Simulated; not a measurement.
## Single-point calculation, with input and output: IrSeS

System: IrSeS (P3m1, 3 atoms in the cell).
Method: DFT, PBEsol, plane waves, PAW, Ueff = 5 eV on Ir d, no spin polarisation.

The structure was made by swapping elements on the sites of another compound; it need not be a known phase. Figures and captions count atoms from 1; the log counts them from 0 in places.

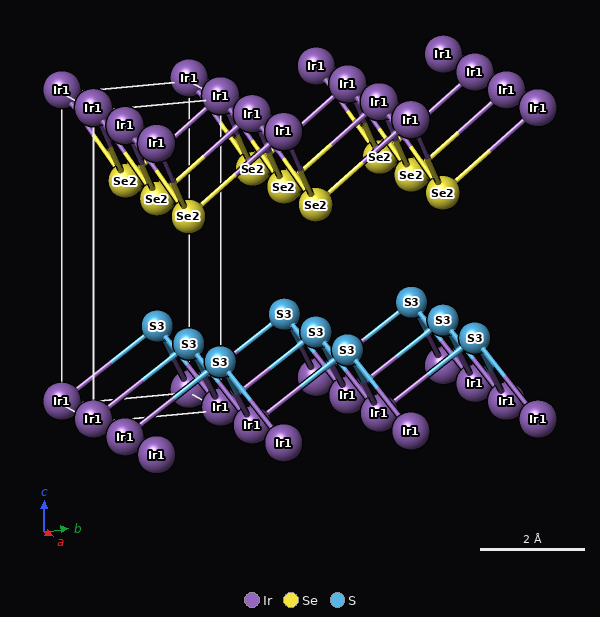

Figure 1. The input geometry (ball-and-stick view of the cell of the calculation, repeated 3 × 3 × 1, seen slightly off an axis; atoms are numbered from 1 in the order of the input). Near neighbours in the crystal (not all of them lie inside the picture): Ir has 3 S at 2.35 Å and 3 Se at 2.48 Å; Se has 3 Ir at 2.48 Å; S has 3 Ir at 2.35 Å.

## The input
```yaml
crystal:
  lattice:
    - [3.2495948408, 0.0, 0.0]
    - [-1.6247974204, 2.8142316842, 0.0]
    - [0.0, 0.0, 6.0574596732]
  atoms:
    - { symbol: Ir, position: [0.0, 0.0, 0.010597] }
    - { symbol: Se, position: [0.66666667, 0.33333333, 0.743908] }
    - { symbol: S, position: [0.33333333, 0.66666667, 0.245495] }
basis:
  ecutwfc: 420
kpoints:
  mp_grid: { grid: [15, 15, 8] }
hamiltonian:
  xc: pbesol
  hubbard: { sites: [{ species: Ir, l: d, u_eff: 5.0 }], double_counting: fll }
scf:
  occupations: { method: gaussian, width: 0.1 }
output:
  forces: true
  eigenvalues: true
  stress: true
```

Run on 1 thread of an Arm (aarch64) CPU, shared host.

Run as:
```bash
dft run input.yaml --threads 1 --pin off --max-ram 1331MiB --backend cpu --events-out ev --progress --plain --runs-dir out
```

## Log
```
Ir: projections on atomic orbitals take those of the free atom [Kr 4d10 4f14] 5s2 5p6 5d7 6s2, of charge +0.00 (hamiltonian.pseudopotentials.projection_atoms); the dataset's partial waves leave at most 8.4e-5 of an orbital's norm unspanned inside its sphere
Se: projections on atomic orbitals take those of the free atom [Ar] 3d10 4s2 4p4, of charge +0.00 (hamiltonian.pseudopotentials.projection_atoms); the dataset's partial waves leave at most 2.3e-6 of an orbital's norm unspanned inside its sphere
S: projections on atomic orbitals take those of the free atom [Ne] 3s2 3p4, of charge +0.00 (hamiltonian.pseudopotentials.projection_atoms); the dataset's partial waves leave at most 1.6e-7 of an orbital's norm unspanned inside its sphere
Engine: dft, aarch64-unknown-linux-gnu
Pseudopotentials: kind: paw
Pseudopotential: Ir, paw, valence charge 17, recommended cutoff 420 eV (normal), Ir.paw
Pseudopotential: Se, paw, valence charge 16, recommended cutoff 420 eV (normal), Se.paw
Pseudopotential: S, paw, valence charge 6, recommended cutoff 420 eV (normal), S.paw
Functional definition: PBEsol
  exchange = pbesol_x
  correlation = pbesol_c
Crystal: 3 atoms, lattice volume = 55.396 Å³
Basis set: ecut = 420 eV, 1101 PW (Γ), exchange–correlation on 48×48×90 points (8 copies of the dense FFT grid, shifted against one another)
Bands: 24, of which v1, the nominal top of the filled ones, is band 20 counted from 1 (19 counted from 0)
Symmetry: 6 space group operations
Space group: P3m1 (ITA 156), of the structure as read, at distance tolerance 3.8e-5 Å
k-points: 192 of 1800 (time reversal used)
Non-local potential: Ir, projectors of the file, l = 0: 3, l = 1: 2, l = 2: 2, l = 3: 1
Non-local potential: Se, projectors of the file, l = 0: 2, l = 1: 2, l = 2: 3, l = 3: 1
Non-local potential: S, projectors of the file, l = 0: 2, l = 1: 2, l = 2: 2
PAW form: soft (Blöchl's): semilocal exchange-correlation on the pseudo side does not see the compensation charge
PAW frozen core: Ir, regenerated for the run's functional, and the local potential with it (the file was generated under x = pbe(κ = 0.804, μ = 0.2195149727645171), c = pbe(β = 0.06672455060314922))
PAW frozen core: Se, regenerated for the run's functional, and the local potential with it (the file was generated under x = pbe(κ = 0.804, μ = 0.2195149727645171), c = pbe(β = 0.06672455060314922))
PAW frozen core: S, regenerated for the run's functional, and the local potential with it (the file was generated under x = pbe(κ = 0.804, μ = 0.2195149727645171), c = pbe(β = 0.06672455060314922))
PAW one-centre angular grid: Ir, 590 points (default); XC on 64 Gauss nodes
PAW one-centre angular grid: Se, 590 points (default); XC on 64 Gauss nodes
PAW one-centre angular grid: S, 110 points (default); XC on 64 Gauss nodes
Initial density: superposition of atomic densities (chi_scale 0.1, normalization cell, long waves of neutral atoms under a Hubbard term (reshape's long-wave potential 0.07 eV rms, cloud 2.61 Å wide))
Initial wavefunctions: pseudopotential atomic-orbital guess
Functional: x = pbesol(κ = 0.804, μ = 0.12345679012345678), c = pbesol(β = 0.046)
SCF iter   1: F=—  HF=-18106.408520 eV  |F-HF|=—  |Δ(HF+E_count)|=         —  Δρ=9.21e-2  dr2=1.34e1  ethr=3.10e-3  ⟨swp⟩=5.1  Hψ=19511  notcnv=0
preconditioner: auto → LDOS  [metal: Δε(μ)=0.025 eV  Ē_g=10.046 eV  σ=0.100 eV  W_gap=0.14  n_scr=22 (ndim 8)  ℏωp=22.9 eV  f_vac=0.014  D(μ)=1.54/eV (n_scr^D=10)  β→1.0]
SCF iter   2: F=—  HF=-18104.938292 eV  |F-HF|=—  |Δ(HF+E_count)|=    1.47e0  Δρ=4.68e-2  dr2=8.67e-1  ethr=3.10e-3  ⟨swp⟩=3.2  Hψ=10686  notcnv=0  defer=50
SCF iter   3: F=—  HF=-18105.013407 eV  |F-HF|=—  |Δ(HF+E_count)|=   7.51e-2  Δρ=1.66e-2  dr2=7.43e-2  ethr=2.22e-3  ⟨swp⟩=2.2  Hψ=9775  notcnv=0
SCF iter   4: F=—  HF=-18105.013150 eV  |F-HF|=—  |Δ(HF+E_count)|=   2.57e-4  Δρ=3.98e-3  dr2=2.81e-3  ethr=1.90e-4  ⟨swp⟩=2.0  Hψ=9320  notcnv=0
SCF iter   5: F=—  HF=-18105.000228 eV  |F-HF|=—  |Δ(HF+E_count)|=   1.29e-2  Δρ=2.10e-3  dr2=2.62e-3  ethr=7.20e-6  ⟨swp⟩=2.1  Hψ=8213  notcnv=0
SCF iter   6: F=—  HF=-18104.999779 eV  |F-HF|=—  |Δ(HF+E_count)|=   4.50e-4  Δρ=6.17e-4  dr2=2.41e-4  ethr=6.72e-6  ⟨swp⟩=2.5  Hψ=7954  notcnv=0
SCF iter   7: F=—  HF=-18104.999702 eV  |F-HF|=—  |Δ(HF+E_count)|=   7.63e-5  Δρ=1.25e-4  dr2=9.96e-6  ethr=6.17e-7  ⟨swp⟩=2.2  Hψ=6840  notcnv=0
SCF iter   8: F=—  HF=-18104.999700 eV  |F-HF|=—  |Δ(HF+E_count)|=   2.66e-6  Δρ=3.14e-5  dr2=4.02e-7  ethr=2.55e-8  ⟨swp⟩=2.5  Hψ=7535  notcnv=0
SCF iter   9: F=-18104.999700 eV  HF=-18104.999700 eV  |F-HF|=5.95e-9  |Δ(HF+E_count)|=   9.12e-8  Δρ=4.41e-6  dr2=1.09e-8  ethr=2.56e-10  ⟨swp⟩=6.2  Hψ=21228  notcnv=0
SCF 1 converged in 9 iterations: F = -18104.999700 eV  dr2 = 1.09e-8
  greatest PAW one-centre occupation: 1.000 electrons in one spin orbital (limit 2), on the Ir atom at site 0 (counted from 0), in its partial waves of l = 1
SCF converged after 9 iterations
Free energy (F): -18104.999700 eV
Harris-Foulkes:  -18104.999700 eV  (|F-HF|=5.95e-9)
Internal energy: -18104.992007 eV  (E = F + TS)
E sigma→0 (E₀):  -18104.995853 eV
Entropy (-TS):   -0.007692 eV (-2.564 meV/atom)
Fermi energy:    12.106777 eV
--- Per-component energies (eV) ---
  E_band       = -592.327555
  E_kinetic    = 855.156864
  E_local      = -5105.300484  (includes V_loc(G=0)·N_el)
  E_nonlocal   = -484.586519
  E_hartree    = 2333.812471
  E_xc         = -466.867500
  E_vxc        = -486.375243  (∫ρ·V_xc dr)
  E_hubbard    = 3.097163  (on-site DFT+U / exact-exchange correction)
  E_vhub       = -13.828249  (the Hubbard potential's part of the band-sum identity)
  E_paw        = -11542.905289  (= ΣΔE_a)
  E_vpaw       = -25.015408  (= ΣTr[D̂ρ^β])
  E_aug_tail   = -0.000537  (compensation charges beyond the density's cutoff)
  E_ewald      = -3698.733861
  E_core_change = 1.335685  (= ΣΔE_core)
  E_smearing   = -0.007692  (= −TS)
  E_closure    = 0.000000  (closes the sum)
  Σ components = -18104.999700   (vs F -18104.999700, Δ=0.00e0)
--- Forces (eV/Å), atoms counted from 1 ---
  atom   1  Ir     0.00000000    -0.00000000     1.33382020
  atom   2  Se    -0.00000000     0.00000000    -0.48040096
  atom   3  S     -0.00000000     0.00000000    -0.85342838
  max |Σ_I F_I| component: 9.15e-6 eV/Å
--- Stress (GPa, compression-positive) ---
       10.789661      -0.000000      -0.000000
       -0.000000      10.789661      -0.000000
       -0.000000      -0.000000      -1.352865
  P = ⅓ Tr σ = 6.7422 GPa (67.422 kbar)
--- Band table (eV; the first three rows and the last of 192) ---
  k-point 0: bands = ["-78.7596", "-35.9095", "-35.8958", "-35.8958", "-35.8372", "-35.8372", "-35.8026", "-35.5830", "-35.5830", "-3.1016", "-1.2455", "4.5640", "7.1615", "7.1615", "8.9776", "8.9776", "8.9990", "11.4008", "12.6334", "12.6334", "15.5102", "15.5102", "17.9449", "18.6798"]
  k-point 1: bands = ["-78.7596", "-35.9095", "-35.8958", "-35.8958", "-35.8372", "-35.8372", "-35.8026", "-35.5830", "-35.5830", "-3.0707", "-1.3086", "4.6638", "7.1629", "7.1629", "8.9702", "8.9767", "8.9767", "11.2597", "12.6124", "12.6124", "15.5529", "15.5529", "18.1266", "18.7932"]
  k-point 2: bands = ["-78.7596", "-35.9095", "-35.8958", "-35.8958", "-35.8373", "-35.8373", "-35.8026", "-35.5830", "-35.5830", "-2.9878", "-1.4664", "4.9154", "7.1665", "7.1665", "8.8827", "8.9743", "8.9743", "10.9449", "12.5632", "12.5632", "15.6556", "15.6556", "18.4520", "19.2216"]
  k-point 191: bands = ["-78.7557", "-35.9869", "-35.8885", "-35.8635", "-35.8582", "-35.8100", "-35.7488", "-35.6705", "-35.6325", "-0.5910", "-0.5611", "5.8392", "5.8675", "5.9322", "8.2297", "8.2351", "8.3903", "10.1177", "10.7977", "10.8219", "15.1402", "15.6790", "19.1107", "19.5464"]
Occupation matrices written to [file]
```

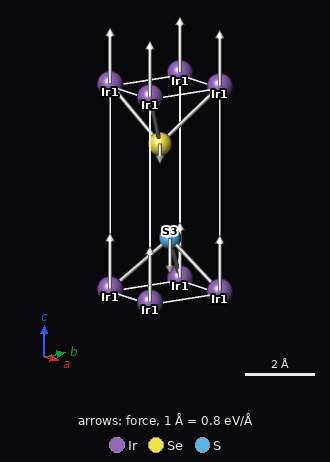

Figure 2. Forces on the atoms as white arrows (ball-and-stick view of the cell of the calculation, seen slightly off an axis; atoms are numbered from 1 in the order of the input). The largest act on Ir1 (1.33 eV/Å); S3 (0.85 eV/Å); Se2 (0.48 eV/Å). The geometry is not a stationary point of this energy.

## Key numbers

- outcome: converged
- space group (tolerance 0.01 Å): P3m1 (156)
- electrons treated: 39
- free energy: −18104.9997 eV
- Fermi energy: 12.107 eV
- gap on the k-point mesh: none (metallic)
- pressure: 6.74 GPa
- largest force (length of the vector): 1.334 eV/Å
- wall time: 42 s
- peak memory: 0.67 GiB

## Notes

Settings chosen away from the usual ones: hamiltonian.hubbard set to {"sites": [{"species": "Ir", "l": "d", "u_eff": 5.0}], "double_counting": "fll"}. Spin–orbit coupling is left out, which matters for Ir. The cell holds an odd number of electrons but the run has no spin polarisation, so it comes out as a metal.
